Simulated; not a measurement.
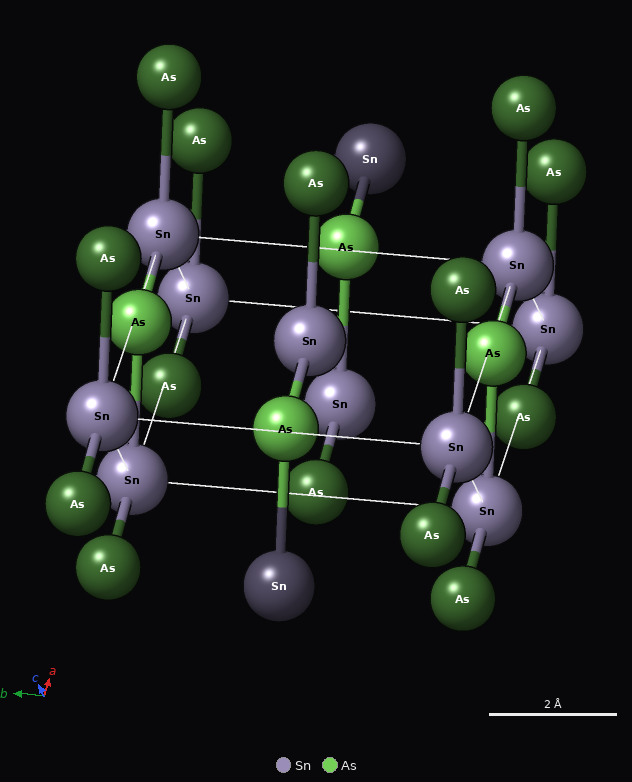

**Figure 1.** The input geometry (ball-and-stick view of the cell 2 times as large as that of the calculation, set on its symmetry axes, seen at an oblique angle; neighbours outside the cell are drawn fainter). An atom can appear more than once, as a periodic image. Near neighbours in the periodic cell (some may lie outside the picture): Sn has 2 As at 2.26 to 2.61 Å; As has 2 Sn at 2.26 to 2.61 Å.

**Single-point calculation of SnAs**

The run: single-point calculation of SnAs (Cm, 2 atoms in the cell). Method and program: DFT r2SCAN, scalar-relativistic, plane waves, PAW, no spin polarisation.

The structure derives from an entry of the Crystallography Open Database. It belongs to a series of runs on one base structure; here: atom 2 (As) moved by (-0.600, -0.300) A along x and z. Figures and captions count atoms from 1; the log counts them from 0 in places.

### Log
```
Engine: dft, aarch64-unknown-linux-gnu
Pseudopotentials: kind: paw
Pseudopotential: Sn, paw, valence charge 14, recommended cutoff 500 eV (meta_gga), Sn.paw
Pseudopotential: As, paw, valence charge 15, recommended cutoff 500 eV (meta_gga), As.paw
Functional definition: r2SCAN
  parameter k0 = 0.174
  parameter k1 = 0.065
  parameter a1 = 4.9479
  exchange = r2scan_x(k0 = k0, k1 = k1, a1 = a1)
  correlation = r2scan_c
Crystal: 2 atoms, lattice volume = 45.837 Å³
Basis set: ecut = 500 eV, 1211 PW (Γ), exchange–correlation on 120×120×120 points (64 copies of the dense FFT grid, shifted against one another)
Bands: 19, of which v1, the nominal top of the filled ones, is band 15 counted from 1 (14 counted from 0)
Symmetry: 2 space group operations
Space group: Cm (ITA 8), of the structure as read, at distance tolerance 3.6e-5 Å
k-points: 744 of 2744 (time reversal used)
Non-local potential: Sn, projectors of the file, l = 0: 2, l = 1: 2, l = 2: 2, l = 3: 2
Non-local potential: As, projectors of the file, l = 0: 2, l = 1: 2, l = 2: 3, l = 3: 1
PAW form: soft (Blöchl's): semilocal exchange-correlation on the pseudo side does not see the compensation charge
PAW frozen core: Sn, regenerated for the run's functional (the file was generated under x = pbe(κ = 0.804, μ = 0.2195149727645171), c = pbe(β = 0.06672455060314922))
PAW frozen core: As, regenerated for the run's functional (the file was generated under x = pbe(κ = 0.804, μ = 0.2195149727645171), c = pbe(β = 0.06672455060314922))
PAW one-centre angular grid: Sn, 590 points (default); XC on 249 of its mesh's 2787 points in the sphere
PAW one-centre angular grid: As, 590 points (default); XC on 160 Gauss nodes
Initial density: superposition of atomic densities (neutral atoms: chi_scale 0, normalization atom), corrected by the library's trained network
Initial wavefunctions: pseudopotential atomic-orbital guess
Functional: x = r2scan, c = r2scan; τ floored in thin density (d = 2e-4 eV/Å³)
SCF iter   1: F=—  HF=-10902.222231 eV  |F-HF|=—  |Δ(HF+E_count)|=         —  Δρ=4.97e-3  dr2=9.79e-3  dr2_τ=7.50e-3  ethr=1.77e-3  ⟨swp⟩=5.7  Hψ=74290  notcnv=0
preconditioner: auto → Kerker (q_TF=auto, 2.528 Å⁻¹)  [metal: Δε(μ)=0.002 eV  Ē_g=19.710 eV  σ=0.150 eV  W_gap=0.01  n_scr=14 (ndim 8)  ℏωp=23.9 eV  f_vac=0.000  D(μ)=0.85/eV (n_scr^D=0)]
SCF iter   2: F=—  HF=-10902.245020 eV  |F-HF|=—  |Δ(HF+E_count)|=   2.28e-2  Δρ=3.15e-3  dr2=4.12e-3  dr2_τ=2.81e-5  ethr=3.38e-5  ⟨swp⟩=2.0  Hψ=33871  notcnv=0  defer=78
SCF iter   3: F=—  HF=-10902.244956 eV  |F-HF|=—  |Δ(HF+E_count)|=   6.40e-5  Δρ=1.50e-3  dr2=1.18e-3  dr2_τ=8.65e-6  ethr=1.42e-5  ⟨swp⟩=1.0  Hψ=14070  notcnv=0  defer=78
SCF iter   4: F=—  HF=-10902.244935 eV  |F-HF|=—  |Δ(HF+E_count)|=   2.07e-5  Δρ=3.12e-4  dr2=3.72e-5  dr2_τ=6.58e-7  ethr=4.08e-6  ⟨swp⟩=2.0  Hψ=17234  notcnv=0  defer=78
SCF iter   5: F=—  HF=-10902.244952 eV  |F-HF|=—  |Δ(HF+E_count)|=   1.72e-5  Δρ=9.42e-5  dr2=5.32e-6  dr2_τ=7.75e-8  ethr=1.28e-7  ⟨swp⟩=2.0  Hψ=16991  notcnv=0  defer=78
SCF iter   6: F=—  HF=-10902.244955 eV  |F-HF|=—  |Δ(HF+E_count)|=   2.56e-6  Δρ=2.84e-5  dr2=4.06e-7  dr2_τ=6.86e-9  ethr=1.84e-8  ⟨swp⟩=2.0  Hψ=19677  notcnv=0  defer=78
SCF iter   7: F=-10902.244955 eV  HF=-10902.244955 eV  |F-HF|=1.24e-8  |Δ(HF+E_count)|=   1.64e-7  Δρ=8.11e-6  dr2=3.06e-8  dr2_τ=7.24e-10  ethr=3.45e-10  ⟨swp⟩=7.4  Hψ=68789  notcnv=0
SCF 1 converged in 7 iterations: F = -10902.244955 eV  dr2 = 3.06e-8
  greatest PAW one-centre occupation: 0.999 electrons in one spin orbital (limit 2), on the As atom at site 1 (counted from 0), in its partial waves of l = 2
```

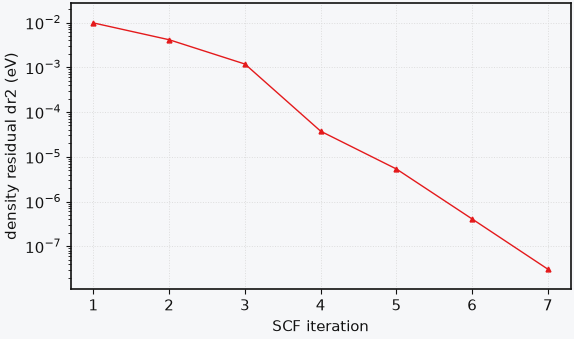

**Figure 2.** Convergence of the self-consistent field: density residual dr2 against the SCF iteration. The residual falls at every step.

```
SCF converged after 7 iterations
Free energy (F): -10902.244955 eV
Harris-Foulkes:  -10902.244955 eV  (|F-HF|=1.24e-8)
Internal energy: -10902.235463 eV  (E = F + TS)
E sigma→0 (E₀):  -10902.240209 eV
Entropy (-TS):   -0.009492 eV (-4.746 meV/atom)
Fermi energy:    11.460510 eV
--- Per-component energies (eV) ---
  E_band       = -313.357551
  E_kinetic    = 294.304373
  E_local      = -2565.635575  (includes V_loc(G=0)·N_el)
  E_nonlocal   = -702.419216
  E_hartree    = 1492.658366
  E_xc         = -450.833640
  E_vxc        = -191.487472  (∫ρ·V_xc dr)
  E_paw        = -6007.546281  (= ΣΔE_a)
  E_vpaw       = -144.466750  (= ΣTr[D̂ρ^β])
  E_aug_tail   = -0.000006  (compensation charges beyond the density's cutoff)
  E_vtau       = 11.030030  (kinetic-family band-sum trace: ∫τ·v_τ [+ j·A + Jᵃ·Aᵃ] dr)
  E_ewald      = -2962.041396
  E_core_change = -0.722088  (= ΣΔE_core)
  E_smearing   = -0.009492  (= −TS)
  E_closure    = -0.000000  (closes the sum)
  Σ components = -10902.244955   (vs F -10902.244955, Δ=0.00e0)
--- Forces (eV/Å), atoms counted from 1 ---
  atom   1  Sn    -5.27307302     0.00000000    -0.44838537
  atom   2  As     5.27309702     0.00000000     0.44839124
  max |Σ_I F_I| component: 2.40e-5 eV/Å
--- Stress (GPa, compression-positive) ---
       45.419350       0.000000      -4.061100
        0.000000      -2.336259       0.000000
       -4.061103       0.000000       6.242046
  P = ⅓ Tr σ = 16.4417 GPa (164.417 kbar)
--- Band table (eV; the first three rows and the last of 744) ---
  k-point 0: bands = ["-25.1006", "-25.0690", "-25.0615", "-25.0303", "-25.0270", "-11.2838", "-11.1578", "-11.1458", "-11.1250", "-11.1190", "-3.0663", "9.0883", "9.2969", "10.5483", "10.6083", "14.7284", "14.8163", "17.7921", "18.1084"]
  k-point 1: bands = ["-25.1006", "-25.0690", "-25.0615", "-25.0303", "-25.0270", "-11.2847", "-11.1564", "-11.1448", "-11.1255", "-11.1185", "-3.0002", "8.1298", "9.7353", "10.5073", "10.9152", "14.6550", "14.9824", "17.6637", "17.8828"]
  k-point 2: bands = ["-25.1006", "-25.0689", "-25.0614", "-25.0303", "-25.0269", "-11.2873", "-11.1527", "-11.1421", "-11.1268", "-11.1170", "-2.8040", "6.9021", "9.7778", "10.3653", "11.5058", "14.5761", "15.2395", "17.2477", "17.6603"]
  k-point 743: bands = ["-25.1003", "-25.0686", "-25.0614", "-25.0292", "-25.0259", "-11.3076", "-11.1616", "-11.1511", "-11.1007", "-11.0848", "-0.4648", "4.0252", "6.6698", "8.1161", "8.2207", "12.9210", "20.6123", "20.9631", "21.2503"]
```

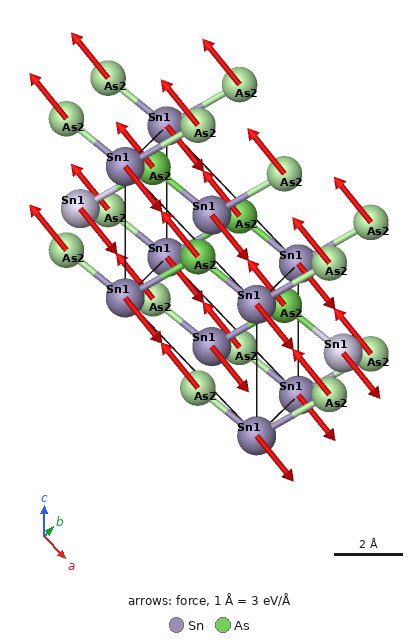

**Figure 3.** Forces on the atoms as red arrows (ball-and-stick view of the cell 2 times as large as that of the calculation, set on its symmetry axes, seen slightly off an axis; neighbours outside the cell are drawn fainter; atoms are numbered from 1 in the order of the input). The largest act on As2 (5.29 eV/Å); Sn1 (5.29 eV/Å). The geometry is not a stationary point of this energy.

The run was set up as follows.

### Input file
```yaml
crystal:
  lattice:
    - [0.0, 2.8405, 2.8405]
    - [2.8405, 0.0, 2.8405]
    - [2.8405, 2.8405, 0.0]
  atoms:
    - { symbol: Sn, position: [0.0, 0.0, 0.0] }
    - { symbol: As, position: [0.5528076043, 0.3415771871, 0.4471923957] }
basis:
  ecutwfc: 500
kpoints:
  mp_grid: { grid: [14, 14, 14] }
hamiltonian:
  xc: r2scan
scf:
  occupations: { method: gaussian, width: 0.15 }
output:
  forces: true
  stress: true
  eigenvalues: true
```

Command:
```bash
dft run input.yaml --threads 1 --pin off --max-ram 2560MiB --backend cpu --events-out ev --progress --plain --runs-dir out
```

### Results in brief

| quantity | value |
| --- | --- |
| outcome | converged |
| space group (tolerance 0.01 Å) | Cm (8) |
| electrons treated | 29 |
| free energy | −10902.2450 eV |
| Fermi energy | 11.461 eV |
| gap on the k-point mesh | none (metallic) |
| pressure | 16.44 GPa |
| largest force (length of the vector) | 5.292 eV/Å |
| hardware | 1 thread of Arm Neoverse V2, 24 GiB of memory available, shared host |
| wall time | 94 s |
| peak memory | 1.1 GiB |
